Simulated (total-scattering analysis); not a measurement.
# S(Q) of ethylammonium acetate

756 atoms of ethylammonium acetate at 300 K were simulated by classical molecular dynamics, MMFF94 bonds, angles, torsions, charges and radii (Halgren, J. Comput. Chem. 17, 490 (1996)) in harmonic and 12-6 forms; charges of ions scaled by 0.8. The density is 1.03 g/cm³, the mean pressure 0.2 GPa at fixed volume. All curves are averages over 8.0 ps.

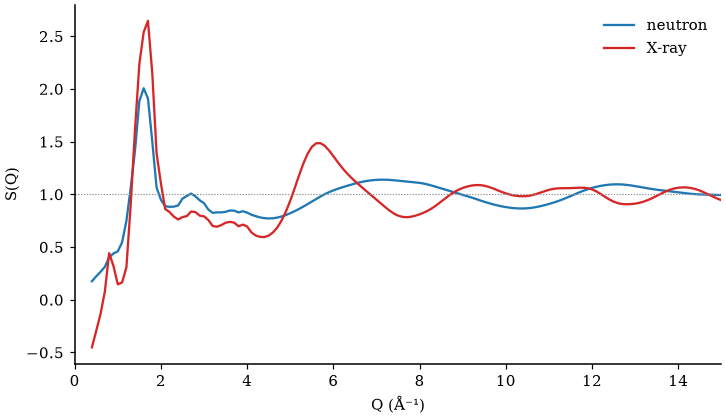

The X-ray curve is highest at Q = 1.68 Å⁻¹ (S ≈ 2.7), the neutron curve at 1.58 Å⁻¹ (S ≈ 2.0). The two differ because they weigh the pairs of atoms differently: C–O counts for 23 % with X-rays (at Q = 0, by the numbers of electrons) and 4 % with neutrons, H–H for 4 % and 37 %. For neutrons all hydrogen is taken as deuterium. A peak at 1.68 Å⁻¹, the first clear one of the X-ray curve, means a repeat length of 2π/1.68 = 3.74 Å. S(Q) may fall below zero in this (Faber–Ziman) form, because a smooth part from the difference between the atoms, ⟨f²⟩ − ⟨f⟩², is taken off first.

Run time: 2.7 min on 1 thread of Arm Neoverse V1, shared host (LAMMPS, dynamics of 48300 steps in all, H11C4NO2, 756 atoms).

[The MMFF94 radii named for the starting cell were scaled by 0.96; in molecules described by MMFF94, hydrogen bound to N, O or S took a small fixed 12-6 site in their place.]
